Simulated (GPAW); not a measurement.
# Band structure of CsSnBr₃

CsSnBr₃ in the cubic space group Pm3̄m, with a = 5.839 Å. These bands were taken from a PBEsol calculation by GPAW (a plane-wave cutoff of 420 eV and 4 × 4 × 4 k-points). Zero is the top of the valence band.

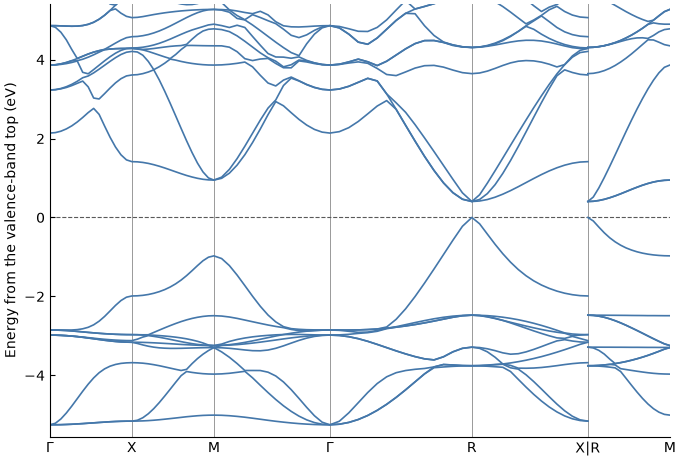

Both band edges lie at R on this path. The smallest gap on the path, 0.40 eV, is a vertical one to within 0.01 eV. The top valence bands (9 of them) reach down to −5.3 eV. The run leaves out spin–orbit coupling, which for Sn splits and shifts bands noticeably.

Run time: 63 s on 4 MPI ranks of Intel Xeon Platinum 8581C at 2.30GHz (Emerald Rapids), shared host (GPAW, SCF and bands, PBEsol, CsSnBr3, 5 atoms, k-mesh 4×4×4, cutoff 420 eV, dense mesh 6×6×6).
